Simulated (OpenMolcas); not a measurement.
Single-point calculation, with input and output: Si2H5O (part 1 of 4)

System: Si2H5O, multiplicity 4, SMILES O[SiH][SiH3].
Method: TPSS/def2-SVPD, UKS (OpenMolcas 26.06).

The geometry is that of the parent species in another charge or spin state. The geometry comes from this level: PBE0-D4/def2-TZVP.

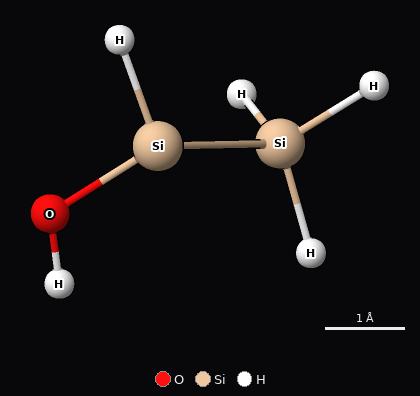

*The structure as given in the input (ball-and-stick view, seen at a tilt).*

Bond lengths as drawn: H–O 0.96 Å, H–Si 1.49 Å, O–Si 1.66 Å and Si–Si 2.34 Å.

### Input file
```
>>> EXPORT MOLCAS_PRINT=2

&GATEWAY
  BasLib=$CurrDir
  BasisSet
  O.def2-SVPD....
  O1 -0.929000 0.938400 -1.717100 angstrom
  End of Basis
  BasisSet
  Si.def2-SVPD....
  Si2 0.090400 1.134000 -0.425000 angstrom
  Si3 0.314200 -0.774200 0.917600 angstrom
  End of Basis
  BasisSet
  H.def2-SVPD....
  H4 -1.805900 0.598400 -1.530300 angstrom
  H5 1.378700 1.582300 -1.024400 angstrom
  H6 1.190000 -0.426800 2.069000 angstrom
  H7 0.883900 -1.960400 0.216700 angstrom
  H8 -1.030200 -1.148700 1.437600 angstrom
  End of Basis

&SEWARD
  GridInput
  Grid=UltraFine
  End of Grid

&SCF
  UHF
  Spin=4
  KSDFT=2
  1.0 MGGA_X_TPSS
  1.0 MGGA_C_TPSS
  Thresholds=1e-10 1e-07 1e-07 1e-05
  PrOrbitals=1 2
```

Run on 1 thread of Arm Neoverse V1, 24 GiB of memory available, shared host.

Launched with:
```bash
export MOLCAS_MEM=1860
pymolcas calc.inp > calc.log
```

### The program's output
```
--- Start Module: gateway ---

                                              &GATEWAY

                       available to each process: 1.9 GB of memory, 1 thread

 Basis Set     1 Label: O.DEF2-SVPD....
 Basis set is read from library:.
 basistype.tbl is not found

 Basis Set     2 Label: SI.DEF2-SVPD....
 Basis set is read from library:.
 basistype.tbl is not found

 Basis Set     3 Label: H.DEF2-SVPD....
 Basis set is read from library:.
 basistype.tbl is not found

++    Symmetry information:
      ---------------------

                    Character Table for C1

                             E
                    a        1  x, y, xy, Rz, z, xz, Ry, yz, Rx, I
--

++    Basis set information:
      ----------------------

      Basis set label: O.DEF2-SVPD.........

      Electronic valence basis set:
      ------------------
      Associated Effective Charge   8.000000 au
      Associated Actual Charge      8.000000 au
      Nuclear Model: Point charge

      Shell  nPrim  nBasis  Cartesian Spherical Contaminant
         s       8       4        X
         p       5       3        X
         d       2       2                 X

      Basis set label: SI.DEF2-SVPD.........

      Electronic valence basis set:
      ------------------
      Associated Effective Charge  14.000000 au
      Associated Actual Charge     14.000000 au
      Nuclear Model: Point charge

      Shell  nPrim  nBasis  Cartesian Spherical Contaminant
         s      11       5        X
         p       7       3        X
         d       2       2                 X

      Basis set label: H.DEF2-SVPD.........

      Electronic valence basis set:
      ------------------
      Associated Effective Charge   1.000000 au
      Associated Actual Charge      1.000000 au
      Nuclear Model: Point charge

      Shell  nPrim  nBasis  Cartesian Spherical Contaminant
         s       4       2        X
         p       2       2        X
--

++    Molecular structure info:
      -------------------------

                    ************************************************
                    **** Cartesian Coordinates / bohr, angstrom ****
                    ************************************************

     Center  Label                x              y              z                     x              y              z
        1      O1              -1.755556       1.773319      -3.244849             -0.929000       0.938400      -1.717100
        2      SI2              0.170831       2.142949      -0.803134              0.090400       1.134000      -0.425000
        3      SI3              0.593752      -1.463026       1.734013              0.314200      -0.774200       0.917600
        4      H4              -3.412656       1.130812      -2.891848             -1.805900       0.598400      -1.530300
        5      H5               2.605365       2.990114      -1.935835              1.378700       1.582300      -1.024400
        6      H6               2.248774      -0.806535       3.909843              1.190000      -0.426800       2.069000
        7      H7               1.670329      -3.704619       0.409504              0.883900      -1.960400       0.216700
        8      H8              -1.946796      -2.170728       2.716670             -1.030200      -1.148700       1.437600

                    ***************************************
                    *    InterNuclear Distances / bohr    *
                    ***************************************

               1 O1            2 SI2           3 SI3           4 H4            5 H5            6 H6
    1 O1       0.000000
    2 SI2      3.132023        0.000000
    3 SI3      6.386097        4.429338        0.000000
    4 H4       1.812018        4.269489        6.646645        0.000000
    5 H5       4.712933        2.815610        6.111041        6.370836        0.000000
    6 H6       8.595343        5.935441        2.811462        9.059145        6.979517        0.000000
    7 H7       7.422855        6.157357        2.817460        7.753519        7.155023        4.581033
    8 H8       7.150650        5.956608        2.814399        6.671161        8.306761        4.570284

               7 H7            8 H8
    7 H7       0.000000
    8 H8       4.556252        0.000000

                    *******************************************
                    *    InterNuclear Distances / angstrom    *
                    *******************************************

               1 O1            2 SI2           3 SI3           4 H4            5 H5            6 H6
    1 O1       0.000000
    2 SI2      1.657395        0.000000
    3 SI3      3.379377        2.343905        0.000000
    4 H4       0.958878        2.259316        3.517253        0.000000
    5 H5       2.493977        1.489956        3.233824        3.371301        0.000000
    6 H6       4.548460        3.140900        1.487762        4.793893        3.693401        0.000000
    7 H7       3.928006        3.258333        1.490936        4.102986        3.786275        2.424179
    8 H8       3.783961        3.152101        1.489316        3.530227        4.395748        2.418490

               7 H7            8 H8
    7 H7       0.000000
    8 H8       2.411065        0.000000

                    **************************************
                    *    Valence Bond Angles / degree    *
                    **************************************
                          Atom centers                 Phi
                      6 H6       3 SI3      7 H7       108.95
                      6 H6       3 SI3      8 H8       108.66
                      7 H7       3 SI3      8 H8       108.00
--

            Nuclear Potential Energy            142.94847939 au

--- Stop Module: gateway /rc=_RC_ALL_IS_WELL_ ---

--- Start Module: seward ---

                                              &SEWARD

                       available to each process: 1.9 GB of memory, 1 thread

               SEWARD will generate:
                  Multipole Moment integrals up to order  2
                  Kinetic Energy integrals
                  Nuclear Attraction integrals (point charge)
                  One-Electron Hamiltonian integrals
                  Velocity integrals
                  Orbital angular momentum around ( -0.0716   0.5820  -0.3070 )
                  Velocity quadrupole around ( -0.0716   0.5820  -0.3070 )
                  Two-Electron Repulsion integrals

                   Integrals are discarded if absolute value <: 1.00E-14
                   Integral cutoff threshold is set to       <: 1.00E-16

            Nuclear Potential Energy            142.94847939 au

      Basis set specifications :
      Symmetry species         a
      Basis functions          111

--- Stop Module: seward /rc=_RC_ALL_IS_WELL_ ---
--- Module seward spent 4 seconds ---

--- Start Module: scf ---

                                                &SCF

                       available to each process: 1.9 GB of memory, 1 thread

++    Input section:
      --------------

      Header of the integral files:

      Cartesian coordinates in angstrom:
      -----------------------------------------------------
      No.  Label        X            Y            Z
      -----------------------------------------------------
       1   O1        -0.92900000   0.93840000  -1.71710000
       2   SI2        0.09040000   1.13400000  -0.42500000
       3   SI3        0.31420000  -0.77420000   0.91760000
       4   H4        -1.80590000   0.59840000  -1.53030000
       5   H5         1.37870000   1.58230000  -1.02440000
       6   H6         1.19000000  -0.42680000   2.06900000
       7   H7         0.88390000  -1.96040000   0.21670000
       8   H8        -1.03020000  -1.14870000   1.43760000
      -----------------------------------------------------
      Nuclear repulsion energy =  142.94847939
--

++    Orbital specifications:
      -----------------------

      Symmetry species               1
                                     a
      Frozen orbitals                0
      Start temperature = 0.500
      End temperature   = 0.010
      Temperature Factor= 0.460
      Deleted orbitals               0
      Total number of orbitals     111
      Number of basis functions    111
--

      Molecular charge                           0.000

      Numerical integration parameters
      --------------------------------
      Radial quadrature type:                         MHL
      Size of radial grid:                            99
      Lebedev angular grid:                           41
      Angular grid pruned with the crowding factor:  1.00E+10
                                 and fading factor:  1.00E+01
      Screening threshold for integral computation:   1.00E-11
      Radial quadrature accuracy:                     1.00E-25
      Maximum batch size:                             128
      AO values are stored on disk
      The same grid will be used for all iterations.

      DFT functional specifications
      -----------------------------
      Using Libxc version: 6.2.2
      Please cite the following reference:
      S. Lehtola, C. Steigemann, M. J.T. Oliveira, and M. A.L. Marques.,  SoftwareX 7, 1–5 (2018) doi:10.1016/j.softx.2017.11.002

      * Tao, Perdew, Staroverov & Scuseria
        - J. Tao, J. P. Perdew, V. N. Staroverov, and G. E. Scuseria.,  Phys. Rev. Lett. 91, 146401 (2003) doi:10.1103/PhysRevLett.91.146401
      * Tao, Perdew, Staroverov & Scuseria
        - J. Tao, J. P. Perdew, V. N. Staroverov, and G. E. Scuseria.,  Phys. Rev. Lett. 91, 146401 (2003) doi:10.1103/PhysRevLett.91.146401

++    Optimization specifications:
      ----------------------------

      SCF Algorithm: Conventional USCF
      D(i)-D(i-1) density differences are used
      Number of density matrices in core                 5
      Maximum number of NDDO SCF iterations            400
      Maximum number of HF SCF iterations              400
      Threshold for SCF energy change             1.00E-10
      Threshold for density matrix                1.00E-07
      Threshold for Fock matrix                   1.00E-07
      Threshold for linear dependence             1.00E-09
      Threshold at which DIIS is turned on        1.50E-01
      Maximum depth in the DIIS procedure                5
      Maximum depth in the BFGS Hessian update          30
      Threshold at which QNR/C2DIIS is turned on  7.50E-02
      Threshold for Norm(delta) (QNR/C2DIIS)      1.00E-05
      All orbitals punched on: UHFORB
--

      Input vectors read from INPORB
      Orbital file label: *Guess orbitals

++ Convergence information
                               UHF [...]      iterations: Energy and convergence statistics

Iter     Tot. [...]      One-elec.       Two-elec.     Energy      Max Dij or  Max Fij      DNorm      TNorm      AccCon     Time
         Energy          Energy          Energy        Change      Delta Norm                                                in Sec.
   1  -653.617106707 -1237.679845682   441.114259586   0.00E+00    1.81E-01*   4.60E-01*    1.06E+01   1.86E+02   None         8.
   2  -652.161879361 -1225.053050977   429.942692227   1.46E+00*   1.81E-01*   1.24E-13     1.60E+02   1.83E+02   EDIIS        7.
   3  -654.518758254 -1244.299233385   446.831995742  -2.36E+00*   4.35E-01*   3.29E-01*    3.02E+01   1.87E+02   EDIIS        7.
   4  -644.107602055 -1223.572577560   436.516496115   1.04E+01*   2.51E-01*   2.21E-01*    1.95E+01   1.83E+02   EDIIS        7.
   5  -656.237521210 -1241.172889285   441.986888686  -1.21E+01*   3.12E-01*   1.82E-01*    2.69E+01   1.86E+02   EDIIS        7.
   6  -655.848111326 -1247.915161818   449.118571103   3.89E-01*   1.97E-01*   7.00E-02*    8.61E+00   1.88E+02   EDIIS        7.
   7  -656.790262529 -1244.496961309   444.758219391  -9.42E-01*   7.14E-01*   5.47E-02*    2.82E+00   1.87E+02   EDIIS        7.
   8  -656.586089401 -1242.358200821   442.823632031   2.04E-01*   2.10E-01*   2.52E-02*    2.80E+00   1.86E+02   EDIIS        7.
   9  -656.809807821 -1243.388384883   443.630097673  -2.24E-01*   1.75E-01*   1.68E-02*    1.21E+00   1.87E+02   EDIIS        7.
  10  -656.820382669 -1244.433570453   444.664708395  -1.06E-02*   4.53E-02*   9.00E-03*    3.74E-01   1.87E+02   EDIIS        7.
  11  -656.824005969 -1243.866100919   444.093615561  -3.62E-03*   3.74E-02*   4.24E-03*    2.24E-01   1.87E+02   EDIIS        7.

       Fermi aufbau procedure completed!
      nOcc(alpha)=   22
      nOcc(beta) =   19

  12  -656.824928652 -1244.065279161   444.291871120  -9.23E-04*   1.78E-02*   1.25E-03*    1.09E-01   1.87E+02   c2DIIS       7.
  13  -656.825368086 -1244.084919568   444.311072092  -4.39E-04*   5.44E-02*   1.14E-03*    5.00E-02   1.87E+02   QNRc2DIIS    7.
  14  -656.825128951 -1243.936807868   444.163199528   2.39E-04*   4.11E-02*   4.45E-03*    1.01E-01   1.87E+02   QNRc2DIIS    7.
  15  -656.825393083 -1244.016968787   444.243096315  -2.64E-04*   6.97E-03*   4.18E-04*    5.75E-02   1.87E+02   QNRc2DIIS    7.
  16  -656.825397862 -1244.043660329   444.269783078  -4.78E-06*   2.69E-03*   1.20E-04*    1.53E-02   1.87E+02   QNRc2DIIS    7.
  17  -656.825398233 -1244.039591483   444.265713860  -3.71E-07*   7.22E-04*   3.80E-05*    6.71E-03   1.87E+02   QNRc2DIIS    7.
  18  -656.825398263 -1244.038671121   444.264793469  -2.92E-08*   3.22E-04*   1.04E-05*    1.97E-03   1.87E+02   QNRc2DIIS    7.
  19  -656.825398265 -1244.039446930   444.265569276  -2.03E-09*   1.25E-04*   6.37E-06*    7.62E-04   1.87E+02   QNRc2DIIS    7.
  20  -656.825398266 -1244.039124839   444.265247184  -1.38E-09*   2.79E-05*   8.44E-07*    3.29E-04   1.87E+02   QNRc2DIIS    7.
  21  -656.825398266 -1244.039199231   444.265321576  -4.76E-11    1.45E-05*   4.88E-07*    8.57E-05   1.87E+02   QNRc2DIIS    7.
  22  -656.825398266 -1244.039156190   444.265278535  -1.19E-11    7.20E-06    2.64E-07*    3.53E-05   1.87E+02   QNRc2DIIS    7.
  23  -656.825398266 -1244.039166294   444.265288639  -2.50E-12    2.08E-06    9.92E-08     1.44E-05   1.87E+02   QNRc2DIIS    7.

       Convergence after  23 Iterations
--

 *****************************************************************************************************************************
 *                                             SCF/KS-DFT Program, Final results                                             *
 *                                                       Final Results                                                       *
 *****************************************************************************************************************************

::    Total KS-DFT energy                            -656.8253982661
      One-electron energy                           -1244.0391662943
      Two-electron energy                             444.2652886391
      Nuclear repulsion energy                        142.9484793891
      Kinetic energy (interpolated)                   654.3261059244
      Virial theorem                                    1.0038196433
      Total spin, S(S+1)                                3.7544256747
      Total spin, S                                     1.5011061128
      Max non-diagonal density matrix element           0.0000007325
      Max non-diagonal Fock matrix element              0.0000000550

      All orbitals with orbital energies smaller than  E(LUMO)+0.5 are printed

++    Molecular orbitals:
      -------------------

      Title: UKS-DFT orbitals (alpha)

      Molecular orbitals for symmetry species 1: a

      Basis set list:
        1 O1     1s                 24 SI2    1s                 47 SI2    3d2+               70 SI3    3d2+               93 H6     2py
        2 O1     1s                 25 SI2    1s                 48 SI3    1s                 71 SI3    3d2+               94 H6     2pz
        3 O1     1s                 26 SI2    1s                 49 SI3    1s                 72 H4     1s                 95 H6     2pz
        4 O1     1s                 27 SI2    1s                 50 SI3    1s                 73 H4     1s                 96 H7     1s
        5 O1     2px                28 SI2    1s                 51 SI3    1s                 74 H4     2px                97 H7     1s
        6 O1     2px                29 SI2    2px                52 SI3    1s                 75 H4     2px                98 H7     2px
        7 O1     2px                30 SI2    2px                53 SI3    2px                76 H4     2py                99 H7     2px
        8 O1     2py                31 SI2    2px                54 SI3    2px                77 H4     2py               100 H7     2py
        9 O1     2py                32 SI2    2py                55 SI3    2px                78 H4     2pz               101 H7     2py
       10 O1     2py                33 SI2    2py                56 SI3    2py                79 H4     2pz               102 H7     2pz
       11 O1     2pz                34 SI2    2py                57 SI3    2py                80 H5     1s                103 H7     2pz
       12 O1     2pz                35 SI2    2pz                58 SI3    2py                81 H5     1s                104 H8     1s
       13 O1     2pz                36 SI2    2pz                59 SI3    2pz                82 H5     2px               105 H8     1s
       14 O1     3d2-               37 SI2    2pz                60 SI3    2pz                83 H5     2px               106 H8     2px
       15 O1     3d2-               38 SI2    3d2-               61 SI3    2pz                84 H5     2py               107 H8     2px
       16 O1     3d1-               39 SI2    3d2-               62 SI3    3d2-               85 H5     2py               108 H8     2py
       17 O1     3d1-               40 SI2    3d1-               63 SI3    3d2-               86 H5     2pz               109 H8     2py
       18 O1     3d0                41 SI2    3d1-               64 SI3    3d1-               87 H5     2pz               110 H8     2pz
       19 O1     3d0                42 SI2    3d0                65 SI3    3d1-               88 H6     1s                111 H8     2pz
       20 O1     3d1+               43 SI2    3d0                66 SI3    3d0                89 H6     1s
       21 O1     3d1+               44 SI2    3d1+               67 SI3    3d0                90 H6     2px
       22 O1     3d2+               45 SI2    3d1+               68 SI3    3d1+               91 H6     2px
       23 O1     3d2+               46 SI2    3d2+               69 SI3    3d1+               92 H6     2py

  Index Energy  Occupation Coefficients ...

    1  -65.7326    1.0000         24 SI2    1s     ( 0.995),

    2  -65.7157    1.0000         48 SI3    1s     ( 0.995),

    3  -18.9460    1.0000          1 O1     1s     (-0.989),

    4   -5.1683    1.0000         25 SI2    1s     (-1.019),

    5   -5.1556    1.0000         49 SI3    1s     (-1.020),
```

The OpenMolcas run behind this (8 atoms in its input) took 2.9 min on one thread of Arm Neoverse V1. The machine was shared with other jobs, which can slow a run.
